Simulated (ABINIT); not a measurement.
# Positron calculation of Cu3Pd (part 1 of 2)

- system: Cu3Pd (Pm-3m, 4 atoms in the cell)
- method: Kohn-Sham DFT of a periodic cell, LDA, JTH PAW LDA v2.0, no spin polarisation (ABINIT 10.8.3)

The structure derives from an entry of the Crystallography Open Database.

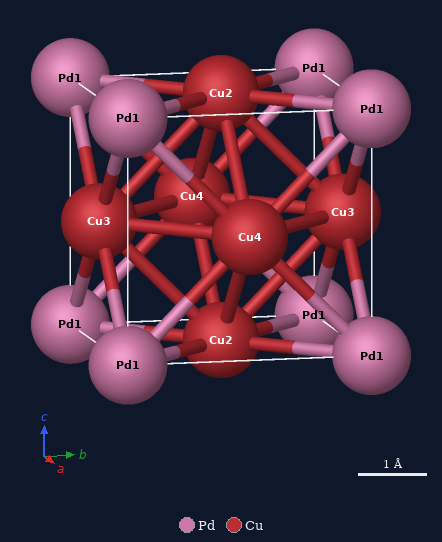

The input geometry (ball-and-stick view of the cell of the calculation, seen slightly off an axis; atoms are numbered from 1 in the order of the input). An atom can appear more than once, as a periodic image.

## Results in brief

- outcome: converged
- space group (tolerance 0.01 Å): Pm-3m (221)
- electrons treated: 75
- free energy: −19684.7279 eV
- positron lifetime (one of the program's estimates): 103.4 ps
- Fermi energy: 8.337 eV
- gap on the k-point mesh: none (metallic)
- pressure: −11.98 GPa
- largest force (length of the vector): under 0.001 eV/Å
- hardware: 1 thread of Arm Neoverse V1, 24 GiB of memory available, shared host

## Notes

Points of doubt noted for this run: cutoff too low for stress; PAW basis incomplete for positron. The cell is under a tension of 12.0 GPa at this level, so it is not at its equilibrium volume.

## Input
```
# Datasets
ndtset 2

# Pseudopotentials
pp_dirpath "./"
pseudos "Pd.LDA_PW-JTH.xml, Cu.LDA_PW-JTH.xml"

# Structure
acell 3.69 3.69 3.69 Angstrom
rprim
     1.0000000000     0.0000000000     0.0000000000
     0.0000000000     1.0000000000     0.0000000000
     0.0000000000     0.0000000000     1.0000000000
ntypat 2
znucl 46 29
natom 4
typat 1 2 2 2
xred
            0.0            0.0            0.0
            1/2            1/2            0.0
            1/2            0.0            1/2
            0.0            1/2            1/2

# Plane-wave basis
ecut 598.650497 eV
pawecutdg 44.0

# Exchange and correlation
ixc 7

# SCF cycle
nstep 80

# Output
iomode 3
prteig 0
prtebands 0
prtwf 0

# Dataset 1: electrons
kptopt1 1
ngkpt1 5 5 5
nshiftk1 1
shiftk1 0.0 0.0 0.0
nband1 45
occopt1 6
tsmear1 0.2 eV
tolvrs1 1.0e-10
prtden1 1

# Dataset 2: positron in the electrons' density
positron2 1
ixcpositron2 1
getden2 1
kptopt2 0
nkpt2 1
kpt2 0.0 0.0 0.0
nband2 1
occopt2 2
occ2 1.0
posocc2 1.0
toldfe2 1.0e-7
nline2 10
nnsclo2 2
optforces2 0
optstress2 0
prtden2 0
```

Run as:
```bash
abinit run.abi > log 2>&1
```

## What the program printed
```
.Version 10.8.3 of ABINIT
 DATASET    1 : space group Pm -3 m (#221); Bravais cP (primitive cubic)
================================================================================
 Values of the parameters that define the memory need for DATASET  1.
     intxc =       0    ionmov =       0      iscf =      17    lmnmax =      18
     lnmax =       6     mgfft =      30  mpssoang =       3    mqgrid =    3001
     natom =       4  nloc_mem =       2    nspden =       1   nspinor =       1
    nsppol =       1      nsym =      48    n1xccc =       1    ntypat =       2
    occopt =       6   xclevel =       1
       mpw =        1690          nfft =       27000          nkpt =          10
 PAW method is used; the additional fine FFT grid is defined by:
   mgfftf=        45    nfftf =     91125
================================================================================
================================================================================

 DATASET    2 : space group Pm -3 m (#221); Bravais cP (primitive cubic)
================================================================================
 Values of the parameters that define the memory need for DATASET  2.
     intxc =       0    ionmov =       0      iscf =      17    lmnmax =      18
     lnmax =       6     mgfft =      30  mpssoang =       3    mqgrid =    3001
     natom =       4  nloc_mem =       2    nspden =       1   nspinor =       1
    nsppol =       1      nsym =      48    n1xccc =       1    ntypat =       2
    occopt =       2   xclevel =       1
       mpw =         872          nfft =       27000          nkpt =           1
 PAW method is used; the additional fine FFT grid is defined by:
   mgfftf=        45    nfftf =     91125
================================================================================
================================================================================

--------------------------------------------------------------------------------
------------- Echo of variables that govern the present computation ------------
--------------------------------------------------------------------------------
 -outvars: echo values of preprocessed input variables --------
            acell      6.9730894046E+00  6.9730894046E+00  6.9730894046E+00 Bohr
              amu      1.06420000E+02  6.35460000E+01
             ecut      2.20000000E+01 Hartree
           getden1          0
           getden2          1
              ixc           7
           jdtset        1    2
           kptopt1          1
           kptopt2          0
         kptrlatt        5    0    0      0    5    0      0    0    5
          kptrlen1     3.48654470E+01
          kptrlen2     3.00000000E+01
            natom           4
            nband1         45
            nband2          1
           ndtset           2
            ngfft          30      30      30
          ngfftdg          45      45      45
             nkpt1         10
             nkpt2          1
            nline1          4
            nline2         10
           nnsclo1          0
           nnsclo2          2
            nstep          80
             nsym          48
           ntypat           2
           occopt1          6
           occopt2          2
        optforces1          2
        optforces2          0
        optstress1          1
        optstress2          0
        pawecutdg      4.40000000E+01 Hartree
         positron1          0
         positron2          1
           prtden1          1
           prtden2          0
        prtebands           0
           prteig           0
            prtwf           0
           shiftk1     0.00000000E+00  0.00000000E+00  0.00000000E+00
           shiftk2     5.00000000E-01  5.00000000E-01  5.00000000E-01
          spgroup         221
           toldfe1     0.00000000E+00 Hartree
           toldfe2     1.00000000E-07 Hartree
           tolvrs1     1.00000000E-10
           tolvrs2     0.00000000E+00
           tsmear1     7.34986444E-03 Hartree
           tsmear2     1.00000000E-02 Hartree
            typat      1  2  2  2
           useylm           1
           xangst      0.0000000000E+00  0.0000000000E+00  0.0000000000E+00
                       1.8450000000E+00  1.8450000000E+00  0.0000000000E+00
                       1.8450000000E+00  0.0000000000E+00  1.8450000000E+00
                       0.0000000000E+00  1.8450000000E+00  1.8450000000E+00
            xcart      0.0000000000E+00  0.0000000000E+00  0.0000000000E+00
                       3.4865447023E+00  3.4865447023E+00  0.0000000000E+00
                       3.4865447023E+00  0.0000000000E+00  3.4865447023E+00
                       0.0000000000E+00  3.4865447023E+00  3.4865447023E+00
             xred      0.0000000000E+00  0.0000000000E+00  0.0000000000E+00
                       5.0000000000E-01  5.0000000000E-01  0.0000000000E+00
                       5.0000000000E-01  0.0000000000E+00  5.0000000000E-01
                       0.0000000000E+00  5.0000000000E-01  5.0000000000E-01
            znucl       46.00000   29.00000

================================================================================

 chkinp: Checking input parameters for consistency, jdtset=   1.

 chkinp: Checking input parameters for consistency, jdtset=   2.

================================================================================
== DATASET  1 ==================================================================

--- !DatasetInfo
iteration_state: {dtset: 1, }
dimensions: {natom: 4, nkpt: 10, mband: 45, nsppol: 1, nspinor: 1, nspden: 1, mpw: 1690, }
cutoff_energies: {ecut:  22.0, pawecutdg:  44.0, }
electrons: {nelect:   7.50000000E+01, charge:   0.00000000E+00, occopt:   6.00000000E+00, tsmear:   7.34986444E-03, }
meta: {optdriver: 0, ionmov: 0, optcell: 0, iscf: 17, paral_kgb: 0, }
...

 Exchange-correlation functional for the present dataset will be:
  LDA: Perdew-Wang 92 LSD fit to Ceperley-Alder data - ixc=7
  J.P.Perdew and Y.Wang, PRB 45, 13244 (1992)

 Real(R)+Recip(G) space primitive vectors, cartesian coordinates (Bohr,Bohr^-1):
 R(1)=  6.9730894  0.0000000  0.0000000  G(1)=  0.1434085  0.0000000  0.0000000
 R(2)=  0.0000000  6.9730894  0.0000000  G(2)=  0.0000000  0.1434085  0.0000000
 R(3)=  0.0000000  0.0000000  6.9730894  G(3)=  0.0000000  0.0000000  0.1434085
 Unit cell volume ucvol=  3.3905933E+02 bohr^3
 Angles (23,13,12)=  9.00000000E+01  9.00000000E+01  9.00000000E+01 degrees

 Coarse grid specifications (used for wave-functions):

 getcut: wavevector=  0.0000  0.0000  0.0000  ngfft=  30  30  30
         ecut(hartree)=     22.000   => boxcut(ratio)=   2.03760

 Fine grid specifications (used for densities):

 getcut: wavevector=  0.0000  0.0000  0.0000  ngfft=  45  45  45
         ecut(hartree)=     44.000   => boxcut(ratio)=   2.11318

--- Pseudopotential description ------------------------------------------------
- pspini: atom type   1  psp file is ./Pd.LDA_PW-JTH.xml
 Pseudopotential format is: paw10
 basis_size (lnmax)=  6 (lmn_size= 18), orbitals=   0   0   1   1   2   2
 Spheres core radius: rc_sph= 2.51164926
 Shapefunction is SIN type: shapef(r)=[sin(pi*r/rshp)/(pi*r/rshp)]**2
 Radius for shape functions =  2.51164926
 Compensation charge density is not taken into account in XC energy/potential

- pspini: atom type   2  psp file is ./Cu.LDA_PW-JTH.xml
 Pseudopotential format is: paw10
 basis_size (lnmax)=  6 (lmn_size= 18), orbitals=   0   0   1   1   2   2
 Spheres core radius: rc_sph= 2.00090475
 Shapefunction is SIN type: shapef(r)=[sin(pi*r/rshp)/(pi*r/rshp)]**2
 Radius for shape functions =  1.80603571
 Compensation charge density is not taken into account in XC energy/potential

   1.15351870E+04                                ecore*ucvol(ha*bohr**3)
--------------------------------------------------------------------------------

================================================================================

--- !BeginCycle
iteration_state: {dtset: 1, }
solver: {iscf: 17, nstep: 80, nline: 4, wfoptalg: 10, }
tolerances: {tolvrs: 1.00E-10, }
...

     iter   Etot(hartree)      deltaE(h)  residm     nres2
 ETOT  1  -700.76644420355    -7.008E+02 5.327E+01 1.675E+02
 ETOT  2  -726.31158195222    -2.555E+01 1.715E-01 1.028E+03
 ETOT  3  -723.96208740463     2.349E+00 2.650E-01 1.453E+02
 ETOT  4  -723.57730709324     3.848E-01 1.523E-01 7.044E+01
 ETOT  5  -723.39430238172     1.830E-01 4.384E-02 6.179E+00
 ETOT  6  -723.41121298959    -1.691E-02 1.744E-02 2.459E+00
 ETOT  7  -723.41584390292    -4.631E-03 4.824E-03 2.816E+00
 ETOT  8  -723.41675117644    -9.073E-04 8.218E-03 2.866E+00
 ETOT  9  -723.41326448392     3.487E-03 5.451E-03 5.063E+00
 ETOT 10  -723.43264685083    -1.938E-02 5.179E-03 2.554E+01
 ETOT 11  -723.39590237308     3.674E-02 1.286E-02 1.013E-01
 ETOT 12  -723.40104414590    -5.142E-03 1.419E-03 8.202E-01
 ETOT 13  -723.40095886804     8.528E-05 5.851E-04 5.046E-01
 ETOT 14  -723.40035611148     6.028E-04 2.481E-04 3.228E-02
 ETOT 15  -723.40039602856    -3.992E-05 3.613E-04 1.226E-04
 ETOT 16  -723.40040602846    -1.000E-05 3.323E-04 8.716E-05
 ETOT 17  -723.40040629159    -2.631E-07 2.604E-04 6.421E-05
 ETOT 18  -723.40040631044    -1.886E-08 1.518E-04 3.822E-05
 ETOT 19  -723.40040628269     2.775E-08 1.646E-04 2.642E-06
 ETOT 20  -723.40040630307    -2.038E-08 1.138E-04 2.786E-07
 ETOT 21  -723.40040630605    -2.972E-09 1.054E-04 8.781E-07
 ETOT 22  -723.40040630580     2.492E-10 7.809E-05 5.489E-07
 ETOT 23  -723.40040630465     1.146E-09 6.557E-05 5.900E-08
 ETOT 24  -723.40040630481    -1.606E-10 4.810E-05 2.318E-08
 ETOT 25  -723.40040630483    -2.365E-11 3.996E-05 7.789E-10
 ETOT 26  -723.40040630484    -4.547E-12 2.877E-05 4.596E-10
 ETOT 27  -723.40040630484    -1.705E-12 2.394E-05 5.178E-11

 At SCF step   27       nres2   =  5.18E-11 < tolvrs=  1.00E-10 =>converged.

 Cartesian components of stress tensor (hartree/bohr^3)
  sigma(1 1)=  4.07168222E-04  sigma(3 2)=  0.00000000E+00
  sigma(2 2)=  4.07168222E-04  sigma(3 1)=  0.00000000E+00
  sigma(3 3)=  4.07168222E-04  sigma(2 1)=  0.00000000E+00

--- !ResultsGS
iteration_state: {dtset: 1, }
comment   : Summary of ground state results
lattice_vectors:
- [  6.9730894,   0.0000000,   0.0000000, ]
- [  0.0000000,   6.9730894,   0.0000000, ]
- [  0.0000000,   0.0000000,   6.9730894, ]
lattice_lengths: [   6.97309,    6.97309,    6.97309, ]
lattice_angles: [ 90.000,  90.000,  90.000, ] # degrees, (23, 13, 12)
lattice_volume:   3.3905933E+02
convergence: {deltae: -1.705E-12, res2:  5.178E-11, residm:  2.394E-05, diffor: null, }
etotal    :  -7.23400406E+02
entropy   :   0.00000000E+00
fermie    :   3.06385991E-01
cartesian_stress_tensor: # hartree/bohr^3
- [  4.07168222E-04,   0.00000000E+00,   0.00000000E+00, ]
- [  0.00000000E+00,   4.07168222E-04,   0.00000000E+00, ]
- [  0.00000000E+00,   0.00000000E+00,   4.07168222E-04, ]
pressure_GPa:  -1.1979E+01
xred      :
- [  0.0000E+00,   0.0000E+00,   0.0000E+00, Pd]
- [  5.0000E-01,   5.0000E-01,   0.0000E+00, Cu]
- [  5.0000E-01,   0.0000E+00,   5.0000E-01, Cu]
- [  0.0000E+00,   5.0000E-01,   5.0000E-01, Cu]
cartesian_forces: # hartree/bohr
- [ -0.00000000E+00,  -0.00000000E+00,  -0.00000000E+00, ]
- [ -0.00000000E+00,  -0.00000000E+00,  -0.00000000E+00, ]
- [ -0.00000000E+00,  -0.00000000E+00,  -0.00000000E+00, ]
- [ -0.00000000E+00,  -0.00000000E+00,  -0.00000000E+00, ]
force_length_stats: {min:   0.00000000E+00, max:   0.00000000E+00, mean:   0.00000000E+00, }
...

 Integrated electronic density in atomic spheres:
 ------------------------------------------------
 Atom  Sphere_radius  Integrated_density
    1        2.51165         17.02644476
    2        2.00090         17.37466896
    3        2.00090         17.37466896
    4        2.00090         17.37466896

================================================================================

 ----iterations are completed or convergence reached----

 Mean square residual over all n,k,spin=   13.584E-08; max=  23.937E-06
 reduced coordinates (array xred) for    4 atoms
       0.000000000000      0.000000000000      0.000000000000
       0.500000000000      0.500000000000      0.000000000000
       0.500000000000      0.000000000000      0.500000000000
       0.000000000000      0.500000000000      0.500000000000
 rms dE/dt=  0.0000E+00; max dE/dt=  0.0000E+00; dE/dt below (all hartree)
    1       0.000000000000      0.000000000000      0.000000000000
    2       0.000000000000      0.000000000000      0.000000000000
    3       0.000000000000      0.000000000000      0.000000000000
    4       0.000000000000      0.000000000000      0.000000000000
```
